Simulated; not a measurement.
**Rb_Al (+1) in a 80-atom cell of Al2O3 (R-3c)**

Wanted: the geometry of Rb_Al at charge +1 in Al2O3 (R-3c), and the states that it brings. We take a cell of 80 host atoms with 1 Al taken out and 1 Rb put in.

Calculated with an electronic-structure code; plane-wave PAW DFT, PBEsol; relaxation and single points of a defect supercell at fixed charge in a uniform background.

### Step 1. Set-up

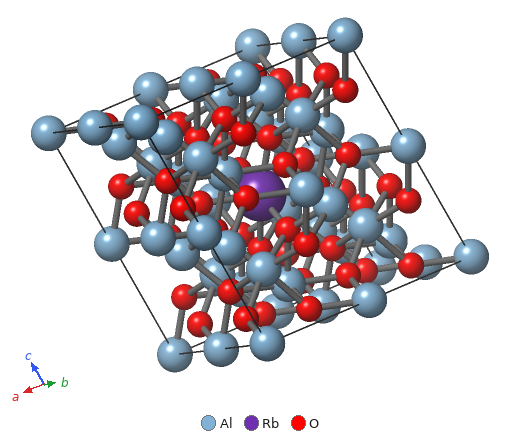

The starting structure, seen slightly off an axis (aluminium light blue, rubidium purple, oxygen red). Bonds to atoms that aren't drawn are left out. Some periodic images of atoms are drawn too.

The cell holds 80 atoms: 31 Al, 1 Rb and 48 O. Cell: a = 10.278 Å, b = 10.278 Å, c = 10.278 Å, α = 55.3°, β = 55.3°, γ = 55.3°. It derives from Al2O3 (space group R-3c). Nearest the centre at fractional (0.426, 0.426, 0.426): Rb2 at 0.00 Å, O49 at 1.86 Å, O20 at 1.86 Å, O26 at 1.86 Å, O47 at 1.97 Å, O25 at 1.97 Å, O18 at 1.97 Å, Al1 at 2.66 Å. The cell carries charge +1.

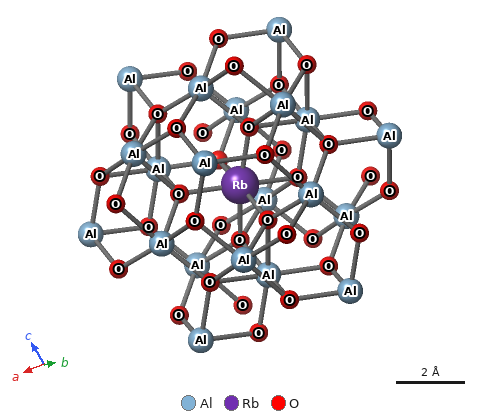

The atoms within 5 Å of the centre.

Screening for the image-charge correction: ε∞ = (3.29, 3.29, 3.26), ε0 = (9.66, 9.66, 11.75), from a response run on this crystal (DFPT, PBEsol) at that run's own cell.

The cell's shortest repeat is 9.5 Å.

The total moment is held at 1 μB.

### Step 2. Geometry, PBEsol

Random displacements of about 0.05 Å break the site symmetry at the start, so that the relaxation can reach a distorted minimum if there is one. Forces are taken at one point at (¼, ¼, ¼). The cell holds 1 electron fewer than the neutral one, with a uniform background that keeps it neutral on the whole. The electron count is odd, so at least one spin is unpaired; this run locks the moment at 1 μB.

qp1_M1.relax/input.yaml reads:

```yaml
crystal:
  lattice:
    - [4.77330533, 2.75586912, 8.67524507]
    - [-4.77330533, 2.75586912, 8.67524507]
    - [0.0, -5.51173823, 8.67524507]
  atoms:
    - { symbol: Al, position: [0.3239766, 0.3239766, 0.3239766] }
    - { symbol: Rb, position: [0.4260234, 0.4260234, 0.4260234] }
    - { symbol: Al, position: [0.0739766, 0.0739766, 0.0739766] }
    - { symbol: Al, position: [0.1760234, 0.1760234, 0.1760234] }
    - { symbol: O, position: [0.22208415, 0.02791585, 0.375] }
    - { symbol: O, position: [0.47208415, 0.125, 0.27791585] }
    - { symbol: O, position: [0.02791585, 0.375, 0.22208415] }
    - { symbol: O, position: [0.375, 0.22208415, 0.02791585] }
    - { symbol: O, position: [0.125, 0.27791585, 0.47208415] }
    - { symbol: O, position: [0.27791585, 0.47208415, 0.125] }
    - { symbol: Al, position: [0.3239766, 0.3239766, 0.8239766] }
    - { symbol: Al, position: [0.4260234, 0.4260234, 0.9260234] }
    - { symbol: Al, position: [0.0739766, 0.0739766, 0.5739766] }
    - { symbol: Al, position: [0.1760234, 0.1760234, 0.6760234] }
    - { symbol: O, position: [0.22208415, 0.02791585, 0.875] }
    - { symbol: O, position: [0.47208415, 0.125, 0.77791585] }
    - { symbol: O, position: [0.02791585, 0.375, 0.72208415] }
    - { symbol: O, position: [0.375, 0.22208415, 0.52791585] }
    - { symbol: O, position: [0.125, 0.27791585, 0.97208415] }
    - { symbol: O, position: [0.27791585, 0.47208415, 0.625] }
    - { symbol: Al, position: [0.3239766, 0.8239766, 0.3239766] }
    - { symbol: Al, position: [0.4260234, 0.9260234, 0.4260234] }
    - { symbol: Al, position: [0.0739766, 0.5739766, 0.0739766] }
    - { symbol: Al, position: [0.1760234, 0.6760234, 0.1760234] }
    - { symbol: O, position: [0.22208415, 0.52791585, 0.375] }
    - { symbol: O, position: [0.47208415, 0.625, 0.27791585] }
    - { symbol: O, position: [0.02791585, 0.875, 0.22208415] }
    - { symbol: O, position: [0.375, 0.72208415, 0.02791585] }
    - { symbol: O, position: [0.125, 0.77791585, 0.47208415] }
    - { symbol: O, position: [0.27791585, 0.97208415, 0.125] }
    - { symbol: Al, position: [0.3239766, 0.8239766, 0.8239766] }
    - { symbol: Al, position: [0.4260234, 0.9260234, 0.9260234] }
    - { symbol: Al, position: [0.0739766, 0.5739766, 0.5739766] }
    - { symbol: Al, position: [0.1760234, 0.6760234, 0.6760234] }
    - { symbol: O, position: [0.22208415, 0.52791585, 0.875] }
    - { symbol: O, position: [0.47208415, 0.625, 0.77791585] }
    - { symbol: O, position: [0.02791585, 0.875, 0.72208415] }
    - { symbol: O, position: [0.375, 0.72208415, 0.52791585] }
    - { symbol: O, position: [0.125, 0.77791585, 0.97208415] }
    - { symbol: O, position: [0.27791585, 0.97208415, 0.625] }
    - { symbol: Al, position: [0.8239766, 0.3239766, 0.3239766] }
    - { symbol: Al, position: [0.9260234, 0.4260234, 0.4260234] }
    - { symbol: Al, position: [0.5739766, 0.0739766, 0.0739766] }
    - { symbol: Al, position: [0.6760234, 0.1760234, 0.1760234] }
    - { symbol: O, position: [0.72208415, 0.02791585, 0.375] }
    - { symbol: O, position: [0.97208415, 0.125, 0.27791585] }
    - { symbol: O, position: [0.52791585, 0.375, 0.22208415] }
    - { symbol: O, position: [0.875, 0.22208415, 0.02791585] }
    - { symbol: O, position: [0.625, 0.27791585, 0.47208415] }
    - { symbol: O, position: [0.77791585, 0.47208415, 0.125] }
    - { symbol: Al, position: [0.8239766, 0.3239766, 0.8239766] }
    - { symbol: Al, position: [0.9260234, 0.4260234, 0.9260234] }
    - { symbol: Al, position: [0.5739766, 0.0739766, 0.5739766] }
    - { symbol: Al, position: [0.6760234, 0.1760234, 0.6760234] }
    - { symbol: O, position: [0.72208415, 0.02791585, 0.875] }
    - { symbol: O, position: [0.97208415, 0.125, 0.77791585] }
    - { symbol: O, position: [0.52791585, 0.375, 0.72208415] }
    - { symbol: O, position: [0.875, 0.22208415, 0.52791585] }
    - { symbol: O, position: [0.625, 0.27791585, 0.97208415] }
    - { symbol: O, position: [0.77791585, 0.47208415, 0.625] }
    - { symbol: Al, position: [0.8239766, 0.8239766, 0.3239766] }
    - { symbol: Al, position: [0.9260234, 0.9260234, 0.4260234] }
    - { symbol: Al, position: [0.5739766, 0.5739766, 0.0739766] }
    - { symbol: Al, position: [0.6760234, 0.6760234, 0.1760234] }
    - { symbol: O, position: [0.72208415, 0.52791585, 0.375] }
    - { symbol: O, position: [0.97208415, 0.625, 0.27791585] }
    - { symbol: O, position: [0.52791585, 0.875, 0.22208415] }
    - { symbol: O, position: [0.875, 0.72208415, 0.02791585] }
    - { symbol: O, position: [0.625, 0.77791585, 0.47208415] }
    - { symbol: O, position: [0.77791585, 0.97208415, 0.125] }
    - { symbol: Al, position: [0.8239766, 0.8239766, 0.8239766] }
    - { symbol: Al, position: [0.9260234, 0.9260234, 0.9260234] }
    - { symbol: Al, position: [0.5739766, 0.5739766, 0.5739766] }
    - { symbol: Al, position: [0.6760234, 0.6760234, 0.6760234] }
    - { symbol: O, position: [0.72208415, 0.52791585, 0.875] }
    - { symbol: O, position: [0.97208415, 0.625, 0.77791585] }
    - { symbol: O, position: [0.52791585, 0.875, 0.72208415] }
    - { symbol: O, position: [0.875, 0.72208415, 0.52791585] }
    - { symbol: O, position: [0.625, 0.77791585, 0.97208415] }
    - { symbol: O, position: [0.77791585, 0.97208415, 0.625] }
  host:
    repeats: [2, 2, 2]
    atoms:
      - { symbol: Al, position: [0.6479532, 0.6479532, 0.6479532] }
      - { symbol: Al, position: [0.8520468, 0.8520468, 0.8520468] }
      # ... 8 more atoms of the perfect host
total_charge: 1
basis:
  ecutwfc: 420
  xc_grid: 2
hamiltonian:
  xc: pbesol
  pseudopotentials: { kind: paw, paw: { folder: soft_1 }, xc_functional: pbe }
kpoints:
  mp_grid: { grid: [1, 1, 1], shift: [0.25, 0.25, 0.25] }
magnetization:
  spin_polarized: true
  initial_magnetization: 1
  spin_locking: { lock_magnetization: hard }
scf:
  occupations: { method: fixed }
  max_iter: 60
output:
  forces: true
  charged_corrections:
    epsilon: [3.29, 3.29, 3.26]
    static_epsilon: [9.66, 9.66, 11.75]
    defect_position: [0.426023, 0.426023, 0.426023]
relax:
  f_tol: 0.02
  max_steps: 80
  random_displacement: { amplitude: 0.05, seed: 1600 }
checkpoint:
  write: "../qp1_M1.relax.run"
  compress: false
  write_wavefunctions: true
  write_every: 100000
```

Launch:

```console
> dft run input.yaml --threads 4 --pin off --max-ram 7536MiB --backend cpu --events-out ev --progress --plain --runs-dir out
```

Numbers of over 12 decimals in the logs are rounded to 6 here.

Log:

```text
[... repeated set-up lines and file paths are left out, and long positions are rounded to six places ...]
Engine: dft, aarch64-unknown-linux-gnu
Pseudopotentials: kind: paw
Pseudopotential: Al, paw, valence charge 3, recommended cutoff 420 eV (normal), soft_1/Al.paw
Pseudopotential: Rb, paw, valence charge 9, recommended cutoff 420 eV (normal), soft_1/Rb.paw
Pseudopotential: O, paw, valence charge 6, recommended cutoff 420 eV (normal), soft_1/O.paw
Functional definition: PBEsol
  exchange = pbesol_x
  correlation = pbesol_c
Crystal: 80 atoms, lattice volume = 684.717 Å³
Basis set: ecut = 420 eV, 13355 PW (Γ), exchange–correlation on 144×144×144 points (8 copies of the dense FFT grid, shifted against one another)
Bands: 275, of which v1, the nominal top of the filled ones, is band 195 counted from 1 (194 counted from 0)
Symmetry: 1 space group operations
k-points: 1
Non-local potential: Al, projectors of the file, l = 0: 2, l = 1: 2, l = 2: 1
Non-local potential: Rb, projectors of the file, l = 0: 3, l = 1: 2, l = 2: 2
Non-local potential: O, projectors of the file, l = 0: 2, l = 1: 2, l = 2: 1
PAW form: soft (Blöchl's): semilocal exchange-correlation on the pseudo side does not see the compensation charge
PAW frozen core: Al, regenerated for the run's functional, and the local potential with it (the file was generated under x = pbe(κ = 0.804, μ = 0.219515), c = pbe(β = 0.066725))
PAW frozen core: Rb, regenerated for the run's functional, and the local potential with it (the file was generated under x = pbe(κ = 0.804, μ = 0.219515), c = pbe(β = 0.066725))
PAW frozen core: O, regenerated for the run's functional, and the local potential with it (the file was generated under x = pbe(κ = 0.804, μ = 0.219515), c = pbe(β = 0.066725))
PAW one-centre angular grid: Al, 110 points (default); XC on 64 Gauss nodes
PAW one-centre angular grid: Rb, 110 points (default); XC on 64 Gauss nodes
PAW one-centre angular grid: O, 110 points (default); XC on 64 Gauss nodes
Initial density: superposition of atomic densities (chi_scale 0.1, normalization cell, long waves kept (reshape's long-wave potential 0.18 eV rms))
Starting moments: Σ|m| = 1 μB on 80 of 80 sites
Initial wavefunctions: pseudopotential atomic-orbital guess
Functional: x = pbesol(κ = 0.804, μ = 0.123457), c = pbesol(β = 0.046)
SCF iter   1: F=—  HF=-46539.748912 eV  |F-HF|=—  |Δ(HF+E_count)|=         —  Δρ=6.17e-2 (↑6.17e-2 ↓6.02e-2)  dr2=1.08e2  dr2_m=8.26e-2  M=1.000 μB ∫|m|=1.007 μB  β_m=0.30  ethr=3.10e-3  ⟨swp⟩=5.0  Hψ=1696  notcnv=0  defer=154
preconditioner: auto → Resta (q_TF=auto, 2.483 Å⁻¹)  ε∞=3.4  [insulator: Δε(μ)=0.030 eV  Ē_g=18.134 eV  n_scr=174 (ndim 8)  ℏωp=27.9 eV  f_vac=0.000  ε∞_Penn≈3.4]
spin=Collinear: Resta preconditioning applied to the charge; magnetization (m = ρ↑ − ρ↓) channel mixes plain (no charge-response kernel on spin).
SCF iter   2: F=—  HF=-46518.471461 eV  |F-HF|=—  |Δ(HF+E_count)|=    2.13e1  Δρ=3.47e-2 (↑3.27e-2 ↓3.47e-2)  dr2=3.18e1  dr2_m=2.25e-1  M=1.000 μB ∫|m|=1.043 μB  β_m=0.41  ethr=3.10e-3  ⟨swp⟩=3.0  Hψ=960  notcnv=0  defer=156
SCF iter   3: F=—  HF=-46514.832593 eV  |F-HF|=—  |Δ(HF+E_count)|=    3.64e0  Δρ=2.89e-2 (↑2.89e-2 ↓2.88e-2)  dr2=1.89e1  dr2_m=1.25e-1  M=1.000 μB ∫|m|=1.048 μB  β_m=0.36  ethr=3.10e-3  ⟨swp⟩=3.0  Hψ=932  notcnv=0  defer=157
SCF iter   4: F=—  HF=-46511.496973 eV  |F-HF|=—  |Δ(HF+E_count)|=    3.34e0  Δρ=1.78e-2 (↑1.78e-2 ↓1.67e-2)  dr2=6.01e0  dr2_m=6.88e-2  M=1.000 μB ∫|m|=1.056 μB  β_m=0.68  ethr=3.10e-3  ⟨swp⟩=3.0  Hψ=790  notcnv=0  defer=157
SCF iter   5: F=—  HF=-46511.727739 eV  |F-HF|=—  |Δ(HF+E_count)|=   2.31e-1  Δρ=1.91e-2 (↑1.91e-2 ↓1.86e-2)  dr2=8.64e0  dr2_m=1.18e-1  M=1.000 μB ∫|m|=1.067 μB  β_m=0.61  ethr=1.54e-3  ⟨swp⟩=3.0  Hψ=962  notcnv=0  defer=157
SCF iter   6: F=—  HF=-46510.998188 eV  |F-HF|=—  |Δ(HF+E_count)|=   7.30e-1  Δρ=1.70e-2 (↑1.70e-2 ↓1.52e-2)  dr2=5.95e0  dr2_m=2.23e-1  M=1.000 μB ∫|m|=1.074 μB  β_m=0.50  ethr=1.54e-3  ⟨swp⟩=2.0  Hψ=485  notcnv=0  defer=156
SCF iter   7: F=—  HF=-46510.628414 eV  |F-HF|=—  |Δ(HF+E_count)|=   3.70e-1  Δρ=1.33e-2 (↑1.33e-2 ↓1.24e-2)  dr2=4.13e0  dr2_m=6.22e-2  M=1.000 μB ∫|m|=1.133 μB  β_m=0.45  ethr=1.53e-3  ⟨swp⟩=2.0  Hψ=488  notcnv=0  defer=154
SCF iter   8: F=—  HF=-46510.614899 eV  |F-HF|=—  |Δ(HF+E_count)|=   1.35e-2  Δρ=9.44e-3 (↑9.14e-3 ↓9.44e-3)  dr2=2.22e0  dr2_m=1.43e-2  M=1.000 μB ∫|m|=1.115 μB  β_m=0.36  ethr=1.06e-3  ⟨swp⟩=2.0  Hψ=401  notcnv=0  defer=154
SCF iter   9: F=—  HF=-46510.494127 eV  |F-HF|=—  |Δ(HF+E_count)|=   1.21e-1  Δρ=7.73e-3 (↑7.73e-3 ↓4.69e-3)  dr2=8.58e-1  dr2_m=4.48e-2  M=1.000 μB ∫|m|=1.435 μB  β_m=0.68  ethr=5.70e-4  ⟨swp⟩=2.0  Hψ=483  notcnv=0  defer=154
SCF iter  10: F=—  HF=-46510.589799 eV  |F-HF|=—  |Δ(HF+E_count)|=   9.57e-2  Δρ=1.15e-2 (↑8.44e-3 ↓1.15e-2)  dr2=2.26e0  dr2_m=5.95e-2  M=1.000 μB ∫|m|=1.689 μB  β_m=0.59  ethr=2.20e-4  ⟨swp⟩=2.0  Hψ=597  notcnv=0  defer=157  recentre
SCF iter  11: F=—  HF=-46510.541873 eV  |F-HF|=—  |Δ(HF+E_count)|=   4.79e-2  Δρ=7.07e-3 (↑6.46e-3 ↓7.07e-3)  dr2=4.70e-2  dr2_m=2.68e-1  M=1.000 μB ∫|m|=2.302 μB  β_m=0.23  ethr=2.20e-4  ⟨swp⟩=2.0  Hψ=682  notcnv=0  defer=155
[...]
relax step   5: F+E_penalty+E_count = -46519.37084505 eV  Δ(F+E_penalty+E_count) = -2.590e-1 eV  max|allowed force component| = 4.316e-1 eV/Å  Δτ_max = 0.1879 Å  (12 SCF iters, dr2 threshold 5.48e-5 eV, accepted)
relax step   6: F+E_penalty+E_count = -46519.25392996 eV  Δ(F+E_penalty+E_count) = +1.169e-1 eV  max|allowed force component| = 8.303e-1 eV/Å  Δτ_max = 0.1327 Å  (11 SCF iters, dr2 threshold 5.22e-5 eV, rejected (line search))
relax step   7: F+E_penalty+E_count = -46519.44102661 eV  Δ(F+E_penalty+E_count) = -7.018e-2 eV  max|allowed force component| = 2.251e-1 eV/Å  Δτ_max = 0.0664 Å  (15 SCF iters, accepted)
relax step   8: F+E_penalty+E_count = -46519.38350241 eV  Δ(F+E_penalty+E_count) = +5.752e-2 eV  max|allowed force component| = 1.079e0 eV/Å  Δτ_max = 0.1000 Å  (12 SCF iters, dr2 threshold 1.38e-5 eV, rejected (line search))
relax step   9: F+E_penalty+E_count = -46519.44588325 eV  Δ(F+E_penalty+E_count) = -4.857e-3 eV  max|allowed force component| = 5.121e-2 eV/Å  Δτ_max = 0.0118 Å  (16 SCF iters, accepted)
relax step  10: F+E_penalty+E_count = -46519.44666535 eV  Δ(F+E_penalty+E_count) = -7.821e-4 eV  max|allowed force component| = 3.178e-2 eV/Å  Δτ_max = 0.0067 Å  (10 SCF iters, accepted)
[...]
relax step  11: F+E_penalty+E_count = -46519.44687045 eV  Δ(F+E_penalty+E_count) = -2.051e-4 eV  max|allowed force component| = 1.145e-2 eV/Å  Δτ_max = 0.0025 Å  (10 SCF iters, accepted)
NSCF: frozen V_eff on 1 k-points
the band table was solved once a step of the walk had ended and its energy, with any forces and stress, was formed, with the checks that follow a solve (2851 applications of the Hamiltonian). They found nothing against the state; [...]
SCF converged after 10 iterations
Stability checked in part: among states of this total moment the steps that led to this state did not find it unstable. No probe was made; neither looks for a lower state of another moment (fixed_total_moment; see scf.lower_state_search)
Magnetization: 1.0000 μB (195.0000 up, 194.0000 down)
Absolute magnetization: 2.0032 μB (∫|ρ↑−ρ↓|, with the PAW one-centre terms)
Spin contamination: 0.2637 ħ² per cell (⟨S²⟩ above its minimum at these occupations)
Per-site moments (μB) at R_I (Å): [(-0.000296164, 0.782381), (0.067940, 0.888576), (-3.4595893284499115e-5, 0.765437), [... 77 left out ...]
Free energy (F): -46519.446870 eV
Harris-Foulkes:  -46519.446870 eV  (|F-HF|=5.38e-9)
Internal energy: -46519.446870 eV  (E = F + TS)
E sigma→0 (E₀):  -46519.446870 eV
Fermi energy:    7.957977 (↑ 7.957977, ↓ 7.891841) eV
--- Per-component energies (eV) ---
  E_band       = 474.836753
  E_kinetic    = 9249.364295
  E_local      = -15895.390054  (includes V_loc(G=0)·N_el)
  E_nonlocal   = 3013.092073
  E_hartree    = 5938.022163
  E_xc         = -4759.555904
  E_vxc        = -5505.989494  (∫ρ·V_xc dr)
  E_paw        = -24295.086611  (= ΣΔE_a)
  E_vpaw       = -2262.322102  (= ΣTr[D̂ρ^β])
  E_aug_tail   = 0.037848  (compensation charges beyond the density's cutoff)
  E_ewald      = -19772.341483
  E_core_change = 2.410802  (= ΣΔE_core)
  E_smearing   = -0.000000  (= −TS)
  E_closure    = -0.000000  (closes the sum)
  E_deformation_potential = 18.899978  (in the stress; not in F)
  Σ components = -46519.446870   (vs F -46519.446870, Δ=0.00e0)
--- Forces (eV/Å), atoms counted from 1 ---
  atom   1  Al    -0.00024154    -0.00077603    -0.00472353
  atom   2  Rb     0.00114913     0.00069630     0.00390043
  [... 15 atoms left out ...]
  atom  18  O     -0.00233105     0.00244816    -0.00009329
  [... 1 atom left out ...]
  atom  20  O     -0.00041879     0.00070611    -0.00073902
  [... 4 atoms left out ...]
  atom  25  O      0.00082071     0.00006374    -0.00100602
  atom  26  O      0.00074926    -0.01144900    -0.00238633
  [... 20 atoms left out ...]
  atom  47  O      0.00109316    -0.00151073    -0.00265100
  [... 1 atom left out ...]
  atom  49  O      0.00575273    -0.00516716     0.00048223
  [... 3 atoms left out ...]
  atom  53  Al     0.00039485     0.00230891     0.00132025
  [... 9 atoms left out ...]
  atom  63  Al    -0.00127308     0.00412767     0.00166556
  [... 17 atoms left out ...]
  max |Σ_I F_I| component: 3.26e-5 eV/Å
--- Charged-cell corrections in eV (Makov–Payne, q = +1.000 e, ε = [9.660, 9.660, 11.750]) ---
  F (periodic)     = -46519.446870  (uncorrected; the corrections below are reported, never added to it)
  E_corr1          = +0.228800  (monopole, q²α_M/2ε̄L, of the cell on which ε is isotropic)
  F Makov-Payne    = -46519.218071  (F + E_corr1; no measured alignment; for a localised charge, not one spread in a band: unchecked)
  no potential alignment in this run, which stands beside a crystal: run the host's input off dft write-host-input, and read the two finished runs by dft place-levels (neither reads a slab, a wire or a sheet, whose cell leaves a vacuum)
--- Band table (eV) ---
  k-point 0 ↑: bands = ["-16.1653", "-11.4490", "-10.9850", "-10.9611", [... 267 left out ...] "20.6622", "20.7221", "20.7847", "20.8516"]
  k-point 0 ↓: bands = ["-16.0788", "-11.4339", "-11.0445", "-10.8583", [... 267 left out ...] "20.6704", "20.7285", "20.8035", "20.8599"]
--- Relaxed structure (11 steps of the walk, 9 accepted, 0 SCFs on fresh bases) ---
  F+E_penalty+E_count = -46519.44687045 eV   max|allowed force component| = 1.145e-2 eV/Å
  atoms:
    - { symbol: Al, position: [0.328297, 0.327558, 0.327264] }
    - { symbol: Rb, position: [0.446774, 0.452146, 0.439804] }
    [... 15 atoms left out ...]
    - { symbol: O, position: [0.377995, 0.206239, 0.530091] }
    [... 1 atom left out ...]
    - { symbol: O, position: [0.227407, 0.473734, 0.675558] }
    [... 4 atoms left out ...]
    - { symbol: O, position: [0.204535, 0.530250, 0.377058] }
    - { symbol: O, position: [0.478460, 0.677752, 0.220706] }
    [... 20 atoms left out ...]
    - { symbol: O, position: [0.531325, 0.377052, 0.203668] }
    [... 1 atom left out ...]
    - { symbol: O, position: [0.673453, 0.225978, 0.478791] }
    [... 3 atoms left out ...]
    - { symbol: Al, position: [0.573894, 0.066717, 0.573897] }
    [... 9 atoms left out ...]
    - { symbol: Al, position: [0.575276, 0.572285, 0.063945] }
    [... 17 atoms left out ...]
```

Wall time 3.9 min (4 threads of Arm Neoverse V2, shared host); peak memory 2.3 GiB.

[end of part 1 of 2]

[Logs are printed without paths, hosts, clocks, repeated set-up lines and the standing remarks that a program may print on its own settings, such as how far it seeks lower states.]

[Hosts, paths, dates, database ids (printed as entryN), source tags and the programs' standing remarks are cut or masked in the printed files.]

[A defect's name tells the site on which it was built; relaxed atoms can leave that site.]

[For some hosts the program warned that the k-mesh of the response run may be too coarse for force constants and the static dielectric constant; such warnings are not shown here.]
